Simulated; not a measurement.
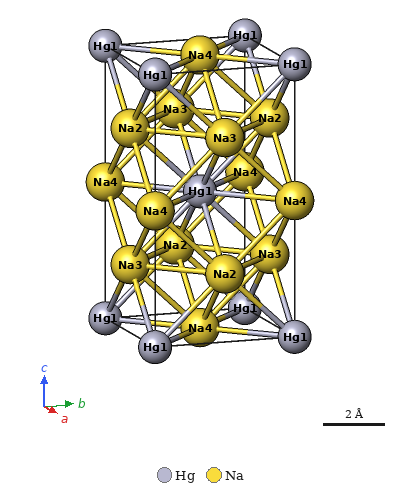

*The input geometry (ball-and-stick view of the cell 2 times as large as that of the calculation, set on its symmetry axes, seen slightly off an axis; atoms are numbered from 1 in the order of the input). An atom can appear more than once, as a periodic image.*

Near neighbours in the periodic cell (some may lie outside the picture): Hg has 12 Na at 3.36 to 3.47 Å; Na has 4 Hg at 3.36 to 3.47 Å and 8 Na at 3.36 to 3.47 Å.

# Single-point calculation, with input and output: Na$_{3}$Hg

The run: single-point calculation of Na$_{3}$Hg (I4/mmm, 4 atoms in the cell). Method and program: DFT, r2SCAN, plane waves, PAW, no spin polarisation.

The structure derives from a Materials Project entry. Figures and captions count atoms from 1; the log counts them from 0 in places.

Input
```yaml
crystal:
  lattice:
    - [-2.4508652576, 2.4508652576, 4.6099044814]
    - [2.4508652576, -2.4508652576, 4.6099044814]
    - [2.4508652576, 2.4508652576, -4.6099044814]
  atoms:
    - { symbol: Hg, position: [0.0, 0.0, 0.0] }
    - { symbol: Na, position: [0.75, 0.25, 0.5] }
    - { symbol: Na, position: [0.25, 0.75, 0.5] }
    - { symbol: Na, position: [0.5, 0.5, 0.0] }
basis:
  ecutwfc: 500
  ecutrho_ratio: 4
  xc_grid: 3
kpoints:
  mp_grid: { grid: [5, 5, 5] }
hamiltonian:
  xc: r2scan
scf:
  occupations: { method: gaussian, width: 0.05 }
  convergence: { dr2_threshold: 1.0e-06 }
output:
  forces: true
  stress: true
```

Launch command:
```bash
dft run input.yaml --threads 4 --pin off --max-ram 9216MiB --backend cpu --events-out ev --progress --plain --runs-dir out
```

Log
```
Warning: scf.convergence.dr2_threshold = 1e-6 eV is looser than this run's default, which is 1.10761999999e-7 eV or tighter. The error in the forces grows as the threshold's square root, so leave the key out unless less accurate forces are enough
Warning: output.stress: scf.convergence.dr2_threshold = 1e-6 eV is looser than the 4e-10 eV advised for a printed stress (1e-10 eV for each atom of the cell: 4). What an SCF threshold leaves in a stress goes as its square root, and in the free energy as the threshold itself, and one threshold admits the most on a small cell: of the crystals measured, under no hybrid functional and no lock of the moments, on runs that ended without the residual-converged pass, on stresses that held no estimate of that error, the worst erred by over 100 MPa in a component at 1e-7 eV an atom and by under 5 at 1e-10. Set scf.convergence.dr2_threshold to 4e-10 eV or tighter. The threshold is an SCF's pass mark: one that does not reach it within its budget of iterations ends unconverged, or closes short of it on a stop that the run arms, and scf.convergence.dr2_threshold's page says what that costs each kind of run
Engine: dft, aarch64-unknown-linux-gnu
Pseudopotentials: kind: paw
Pseudopotential: Hg, paw, valence charge 20, recommended cutoff 500 eV (meta_gga), Hg.paw
Pseudopotential: Na, paw, valence charge 9, recommended cutoff 500 eV (meta_gga), Na.paw
Functional definition: r2SCAN
  parameter k0 = 0.174
  parameter k1 = 0.065
  parameter a1 = 4.9479
  exchange = r2scan_x(k0 = k0, k1 = k1, a1 = a1)
  correlation = r2scan_c
Crystal: 4 atoms, lattice volume = 110.762 Å³
Basis set: ecut = 500 eV, 2801 PW (Γ), exchange–correlation on 135×135×135 points (27 copies of the dense FFT grid, shifted against one another)
Bands: 28, of which v1, the nominal top of the filled ones, is band 24 counted from 1 (23 counted from 0)
Symmetry: 16 space group operations
Space group: I4/mmm (ITA 139), of the structure as read, at distance tolerance 4.8e-5 Å
k-points: 18 of 125
Non-local potential: Hg, projectors of the file, l = 0: 3, l = 1: 2, l = 2: 2, l = 3: 1
Non-local potential: Na, projectors of the file, l = 0: 3, l = 1: 2, l = 2: 1
PAW form: soft (Blöchl's): semilocal exchange-correlation on the pseudo side does not see the compensation charge
PAW frozen core: Hg, regenerated for the run's functional (the file was generated under x = pbe(κ = 0.804, μ = 0.2195149727645171), c = pbe(β = 0.06672455060314922))
PAW frozen core: Na, regenerated for the run's functional (the file was generated under x = pbe(κ = 0.804, μ = 0.2195149727645171), c = pbe(β = 0.06672455060314922))
PAW one-centre angular grid: Hg, 590 points (default); XC on 160 Gauss nodes
PAW one-centre angular grid: Na, 302 points (default); XC on 339 of its mesh's 2595 points in the sphere
Initial density: superposition of atomic densities (neutral atoms: chi_scale 0, normalization atom), corrected by the library's trained network
Initial wavefunctions: pseudopotential atomic-orbital guess
Functional: x = r2scan, c = r2scan; τ floored in thin density (d = 2e-4 eV/Å³)
SCF iter   1: F=—  HF=-18294.144028 eV  |F-HF|=—  |Δ(HF+E_count)|=         —  Δρ=8.11e-3  dr2=5.48e-2  dr2_τ=2.68e-3  ethr=1.77e-3  ⟨swp⟩=6.0  Hψ=1917  notcnv=0
preconditioner: auto → Kerker (q_TF=auto, 2.365 Å⁻¹)  [metal: Δε(μ)=0.021 eV  Ē_g=8.831 eV  σ=0.050 eV  W_gap=0.24  n_scr=22 (ndim 8)  ℏωp=13.7 eV  f_vac=0.000  D(μ)=6.88/eV (n_scr^D=68)]
SCF iter   2: F=—  HF=-18294.135638 eV  |F-HF|=—  |Δ(HF+E_count)|=   8.39e-3  Δρ=3.17e-3  dr2=1.42e-2  dr2_τ=1.26e-3  ethr=1.17e-4  ⟨swp⟩=2.0  Hψ=1017  notcnv=0  defer=9
SCF iter   3: F=—  HF=-18294.134184 eV  |F-HF|=—  |Δ(HF+E_count)|=   1.45e-3  Δρ=1.08e-3  dr2=2.64e-3  dr2_τ=1.01e-4  ethr=3.02e-5  ⟨swp⟩=2.9  Hψ=913  notcnv=0  defer=9
SCF iter   4: F=—  HF=-18294.134166 eV  |F-HF|=—  |Δ(HF+E_count)|=   1.77e-5  Δρ=2.87e-4  dr2=2.33e-4  dr2_τ=1.61e-5  ethr=5.62e-6  ⟨swp⟩=2.0  Hψ=582  notcnv=0  defer=9
SCF iter   5: F=—  HF=-18294.134283 eV  |F-HF|=—  |Δ(HF+E_count)|=   1.17e-4  Δρ=1.30e-4  dr2=3.75e-5  dr2_τ=7.52e-7  ethr=4.96e-7  ⟨swp⟩=2.0  Hψ=621  notcnv=0  defer=9
SCF iter   6: F=—  HF=-18294.134283 eV  |F-HF|=—  |Δ(HF+E_count)|=   6.29e-7  Δρ=4.13e-5  dr2=1.96e-6  dr2_τ=7.55e-8  ethr=7.97e-8  ⟨swp⟩=2.0  Hψ=632  notcnv=0  defer=9
SCF iter   7: F=-18294.134284 eV  HF=-18294.134284 eV  |F-HF|=1.41e-7  |Δ(HF+E_count)|=   1.73e-6  Δρ=1.65e-5  dr2=3.15e-7  dr2_τ=2.33e-8  ethr=2.13e-9  ⟨swp⟩=4.8  Hψ=1587  notcnv=0
SCF 1 converged in 7 iterations: F = -18294.134284 eV  dr2 = 3.15e-7
  greatest PAW one-centre occupation: 1.001 electrons in one spin orbital (limit 2), on the Hg atom at site 0 (counted from 0), in its partial waves of l = 0
SCF converged after 7 iterations
Free energy (F): -18294.134284 eV
Harris-Foulkes:  -18294.134284 eV  (|F-HF|=1.41e-7)
Internal energy: -18294.125335 eV  (E = F + TS)
E sigma→0 (E₀):  -18294.129809 eV
Entropy (-TS):   -0.008950 eV (-2.237 meV/atom)
Fermi energy:    5.425980 eV
--- Per-component energies (eV) ---
  E_band       = -1257.906397
  E_kinetic    = 965.786647
  E_local      = -7352.619838  (includes V_loc(G=0)·N_el)
  E_nonlocal   = 420.451983
  E_hartree    = 2873.350532
  E_xc         = -317.064973
  E_vxc        = -454.656271  (∫ρ·V_xc dr)
  E_paw        = -10774.155498  (= ΣΔE_a)
  E_vpaw       = -619.152630  (= ΣTr[D̂ρ^β])
  E_aug_tail   = 0.000385  (compensation charges beyond the density's cutoff)
  E_vtau       = 35.557897  (kinetic-family band-sum trace: ∫τ·v_τ [+ j·A + Jᵃ·Aᵃ] dr)
  E_ewald      = -4109.646843
  E_core_change = -0.227730  (= ΣΔE_core)
  E_smearing   = -0.008950  (= −TS)
  E_closure    = -0.000000  (closes the sum)
  Σ components = -18294.134284   (vs F -18294.134284, Δ=0.00e0)
--- Forces (eV/Å), atoms counted from 1 ---
  atom   1  Hg    -0.00000000     0.00000000    -0.00000000
  atom   2  Na    -0.00000000    -0.00000000     0.00000000
  atom   3  Na     0.00000000     0.00000000     0.00000000
  atom   4  Na    -0.00000000     0.00000000     0.00000000
  max |Σ_I F_I| component: 1.73e-18 eV/Å
--- Stress (GPa, compression-positive) ---
        0.129985       0.000000       0.000000
        0.000000       0.129985       0.000000
       -0.000000       0.000000       0.168495
  P = ⅓ Tr σ = 0.1428 GPa (1.428 kbar)
```

Summary

```csv
quantity,value
outcome,converged
space group (tolerance 0.01 Å),I4/mmm (139)
electrons treated,47
free energy,−18294.1343 eV
Fermi energy,5.426 eV
pressure,0.14 GPa
largest force (length of the vector),under 0.001 eV/Å
hardware,"4 threads of Arm Neoverse V1, 24 GiB of memory available, shared host"
wall time,2.2 s (CPU time 8.1 s)
peak memory,0.58 GiB
```

Settings chosen away from the usual ones: scf.convergence.dr2_threshold = 1e-06, basis.xc_grid = 3, kpoints.mp_grid.grid = [5, 5, 5]. These settings are looser than, or depart from, a standard set-up, so the numbers are not reference values for this system. Warnings of the run: the SCF threshold is loose for the printed forces; the SCF threshold is looser than advised for the printed stress. Spin–orbit coupling is left out, which matters for Hg.
